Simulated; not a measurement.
# Atomic motion in the optical modes of ZnS

Wurtzite-2H (ZnS) in the hexagonal space group P6₃mc; a = 3.845 Å and c = 6.306 Å. The arrows show how the atoms move in three of the vibrations at the zone centre; half a period later all arrows turn round. Modes computed with PBE by linear response, at the computed lattice constants.

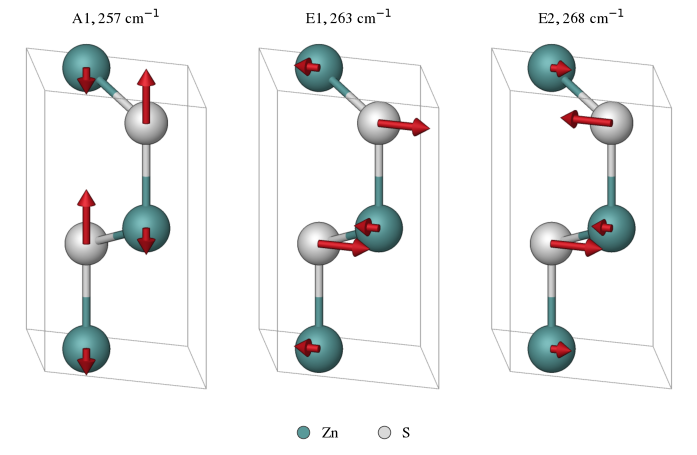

- The A1 mode at 257 cm⁻¹: S has 67 % of the kinetic energy. It absorbs infrared light.
- The E1 mode at 263 cm⁻¹ is twofold, so the motion can also point elsewhere; in it S has 67 % of the kinetic energy. It absorbs infrared light.
- The E2 mode at 268 cm⁻¹ is twofold, so the motion can also point elsewhere; in it S has 76 % of the kinetic energy. It absorbs no infrared light.
- For polar vibrations these are the transverse frequencies; the longitudinal partner, which the crystal's own electric field lifts, lies higher.

Cost of the run (DFPT phonons, PBE, ZnS, 4 atoms, k-mesh 9×9×4, cutoff 420 eV): 75 s of wall time on 4 threads of Arm Neoverse V1, shared host.
